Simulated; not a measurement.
**AlH3O (singlet): one geometry, many settings at distance Al1–O2 = 1.304 Å**

What do other methods and options give for AlH3O (singlet) at this geometry, and how long do they take?

Computed with an electronic-structure code, Gaussian basis. Level: the settings change from run to run.

23 further runs of the same task are left out: 2 for a mislabelled method, 10 for a known fault of the program, 7 that didn't finish, 4 set aside as unsound or not needed.

## Step 1: The geometry

The geometry derives from a PBE0/def2-TZVP stationary point (not a proven minimum). One bond is set to the value named and the two fragments are kept rigid.

5 atoms, charge 0, spin multiplicity 1.

Atoms are counted from 1 here; the program's logs count them from 0.

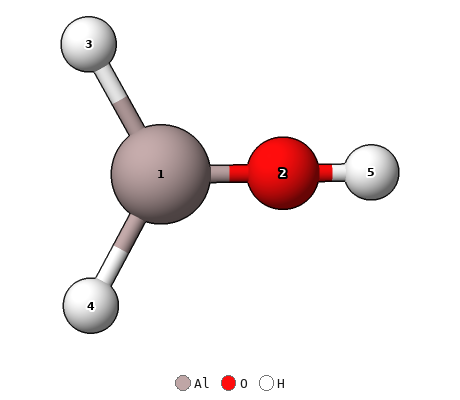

The geometry (aluminium light grey, oxygen red, hydrogen white); atoms are numbered from 1 in the order of the file.

## Step 2: HF/def2-SVP

Input file in.yaml:

```yaml
crystal:
  periodic: [false, false, false]
  atoms:
    - {symbol: Al, position_ang: [0.000000, 0.000000, 0.469456]}
    - {symbol: O, position_ang: [0.000000, 0.000000, -0.834544]}
    - {symbol: H, position_ang: [0.000000, 1.386849, 1.229467]}
    - {symbol: H, position_ang: [0.000000, -1.386849, 1.229467]}
    - {symbol: H, position_ang: [0.000000, 0.000000, -1.778769]}
basis:
  gaussian: {orbitals: def2-SVP}
magnetization: {spin_polarized: false}
hamiltonian: {xc: hf}
output: {orbitals: {seedname: orbitals}}
```

Command:

```bash
$ dft run in.yaml --threads 1 --pin off --events-out ev --progress --plain --max-ram 2393MiB
```

The program printed:

```text
Functional definition: HF
  name "HF"
  cite "Fock, Z. Phys. 61, 126 (1930) doi:10.1007/BF01340294"
  parent pbe
  exchange = exact_x
  correlation = 0
446 factors; integrals over basis functions are off by at most 8.8e-4 eV
mean field evaluation 1: about -8657.7349 eV, gradient 3.9e1 eV
mean field evaluation 2: about -8657.7489 eV, gradient 3.9e1 eV
mean field evaluation 4: about -8660.5009 eV, gradient 1.7e0 eV
mean field evaluation 8: about -8660.5126 eV, gradient 2.2e-4 eV
mean field -8660.51257521 eV, -318.2679668327 hartree, gradient 2.4e-5 eV, S^2 0.000000; 0 other end points of the search recorded, 0 dependent functions left out
reference -8660.51257521 eV, -318.2679668327 hartree; 12, 12 occupied and 35, 35 virtual orbitals, 446 factors
Total energy: -8660.51257521 eV, -318.2679668327 hartree
```

Run time: 0.15 s. Hardware: 1 thread of Arm Neoverse V2, shared host.

## Step 3: CISD/def2-SVPD

in.yaml, as its differences from that of step 2:

```diff
@@ -9,5 +9,4 @@
 basis:
-  gaussian: {orbitals: def2-SVP}
-magnetization: {spin_polarized: false}
-hamiltonian: {xc: hf}
-output: {orbitals: {seedname: orbitals}}
+  gaussian: {orbitals: def2-SVPD}
+correlation: {active_space: {ras: {orbitals: [6, 0, 59], electrons: 12, max_holes: 2, max_particles: 2}, fixed_orbitals: true}}
+scf: {lower_state_search: light}
```

Same command.

The program printed:

```text
Functional definition: HF
  name "HF"
  cite "Fock, Z. Phys. 61, 126 (1930) doi:10.1007/BF01340294"
  parent pbe
  exchange = exact_x
  correlation = 0
673 factors; integrals over basis functions are off by at most 9.9e-4 eV
mean field evaluation 1: about -8657.6388 eV, gradient 4.2e1 eV
mean field evaluation 2: about -8657.6521 eV, gradient 4.2e1 eV
mean field evaluation 4: about -8660.6795 eV, gradient 1.9e0 eV
mean field evaluation 8: about -8660.6943 eV, gradient 2.7e-4 eV
mean field -8660.69429964 eV, -318.2746450822 hartree, gradient 1.6e-6 eV, S^2 0.000000; 0 other end points of the search recorded, 0 dependent functions left out
reference -8660.69429964 eV, -318.2746450822 hartree; 12, 12 occupied and 59, 59 virtual orbitals, 673 factors
state -8667.89869075 eV, -318.5394015722 hartree
Total energy: -8667.89869075 eV, -318.5394015722 hartree
```

It took 2.1 s on 1 thread of Arm Neoverse V2, shared host.

From the report: 47,363 determinants.

## Step 4: CCSDT(Q)/B/6-31G

in.yaml, as its differences from that of step 3:

```diff
@@ -9,4 +9,5 @@
 basis:
-  gaussian: {orbitals: def2-SVPD}
-correlation: {active_space: {ras: {orbitals: [6, 0, 59], electrons: 12, max_holes: 2, max_particles: 2}, fixed_orbitals: true}}
-scf: {lower_state_search: light}
+  gaussian: {orbitals: 6-31G}
+magnetization: {spin_polarized: true, initial_magnetization: 0}
+hamiltonian: {xc: {name: r2SCAN}}
+correlation: {method: ccsdt_q_b, electrons: valence, diis_vectors: 4}
```

The command is unchanged.

The program printed (excerpt; [...] marks lines left out):

```text
Functional definition: r2SCAN
  name "r2SCAN"
  cite "Furness, Kaplan, Ning, Perdew & Sun, J. Phys. Chem. Lett. 11, 8208 (2020) doi:10.1021/acs.jpclett.0c02405"
  cite "Furness, Kaplan, Ning, Perdew & Sun, J. Phys. Chem. Lett. 11, 9248 (2020) doi:10.1021/acs.jpclett.0c03077"
  parent r2scan
[...]
566 factors; integrals over basis functions are off by at most 1.4e-7 eV
[...]
mean field -8685.47956966 eV, -319.1854869554 hartree, gradient 8.7e-7 eV, S^2 0.000000; 0 other end points of the search recorded, 0 dependent functions left out
6 core orbitals not correlated: weight in the atoms' cores, before any rotation towards them, 0.998 or more for the frozen orbitals, at most 0.001 for the correlated occupied ones
reference -8661.92326280 eV, -318.3198086455 hartree; 6, 6 occupied and 16, 16 virtual orbitals, 566 factors
second order -4.31394227 eV of doubles, -0.13675471 eV of singles
cycle   1  -4.48829583 eV  change   -4.1e-2 eV  update   6.3e-2
[...]
cycle  13  -4.75280690 eV  change   -3.6e-7 eV  update   8.2e-7
perturbative correction -0.01327843 eV, -0.0004879734 hartree
Total energy: -8666.68934814 eV, -318.4949590511 hartree
```

Wall time 6 s (1 thread of Arm Neoverse V2, shared host).

From the report: ⟨S²⟩ of the determinant 0.000 (pure singlet: 0.00); correlation -4.7661 eV; T1 0.010; largest double amplitude 0.04. The orbitals are Kohn-Sham ones, so correlation energy and T1 don't compare with those on Hartree-Fock orbitals.

## Step 5: CCSDT(Q) on RHF/6-31G

in.yaml, as its differences from that of step 4:

```diff
@@ -9,5 +9,5 @@
 basis:
-  gaussian: {orbitals: 6-31G}
-magnetization: {spin_polarized: true, initial_magnetization: 0}
-hamiltonian: {xc: {name: r2SCAN}}
-correlation: {method: ccsdt_q_b, electrons: valence, diis_vectors: 4}
+  gaussian: {orbitals: 6-31G, point_charges: [{charge: 1.00, position_ang: [3.675, 0.858, -0.506]}]}
+magnetization: {spin_polarized: false}
+correlation: {method: ccsdt_q, electrons: outside_noble_gas}
+output: {forces: true}
```

Same command.

The program printed (excerpt; [...] marks lines left out):

```text
Functional definition: HF
  name "HF"
  cite "Fock, Z. Phys. 61, 126 (1930) doi:10.1007/BF01340294"
  parent pbe
[...]
566 factors; integrals over basis functions are off by at most 1.4e-7 eV
[...]
mean field -8661.98715425 eV, -318.3221566129 hartree, gradient 1.7e-6 eV, S^2 0.000000; 0 other end points of the search recorded, 0 dependent functions left out
6 core orbitals not correlated: weight in the atoms' cores, before any rotation towards them, 0.998 or more for the frozen orbitals, at most 0.001 for the correlated occupied ones
reference -8661.98715425 eV, -318.3221566129 hartree; 6, 6 occupied and 16, 16 virtual orbitals, 566 factors
second order -4.15429053 eV of doubles, -0.00000000 eV of singles
cycle   1  -4.32678109 eV  change   -1.7e-1 eV  update   6.4e-2
[...]
cycle  13  -4.60485292 eV  change   -4.3e-7 eV  update   6.7e-7
perturbative correction -0.01254665 eV, -0.0004610808 hartree
[...]
Total energy: -8666.60455382 eV, -318.4918429174 hartree
Atom 0 at     0.000000     0.000000     0.469456 Å, force    -1.145475    -0.364944    34.151298 eV/Å
Atom 1 at     0.000000     0.000000    -0.834544 Å, force     1.018556     0.262818   -34.740454 eV/Å
Atom 2 at     0.000000     1.386849     1.229467 Å, force     0.327222     0.569807     0.415502 eV/Å
Atom 3 at     0.000000    -1.386849     1.229467 Å, force     0.202421    -0.422688     0.462426 eV/Å
Atom 4 at     0.000000     0.000000    -1.778769 Å, force    -0.444808    -0.101916    -0.297837 eV/Å
Dipole moment:    -0.136897    -0.036578    -0.404710 e Å
```

It took 5.5 s on 1 thread of Arm Neoverse V2, shared host.

From the report: correlation -4.6174 eV; T1 0.012; largest double amplitude 0.04.

## Step 6: The runs in one table

```csv
level,correlated,functions,energy (eV),time
HF/def2-SVP,,47,-8660.5126,0.15 s
CISD/def2-SVPD,outside noble gas,71,-8667.8987,2.1 s
CCSDT(Q)/B/6-31G (on r2SCAN orbitals),valence,28,-8666.6893,6 s
CCSDT(Q) on RHF/6-31G (beside a point charge),outside noble gas,28,-8666.6046,5.5 s
```

## Step 7: What came out

| quantity | value |
| --- | --- |
| runs | 4 |
| quickest | HF/def2-SVP, 0.15 s |
| slowest | CCSDT(Q)/B/6-31G (on r2SCAN orbitals), 6 s |

Total energies in different bases, with other cores or another treatment of relativity can't be set against each other. CCSDT(Q)/B/6-31G (on r2SCAN orbitals) took 40 times as long as HF/def2-SVP; the jobs differ in more than the method.
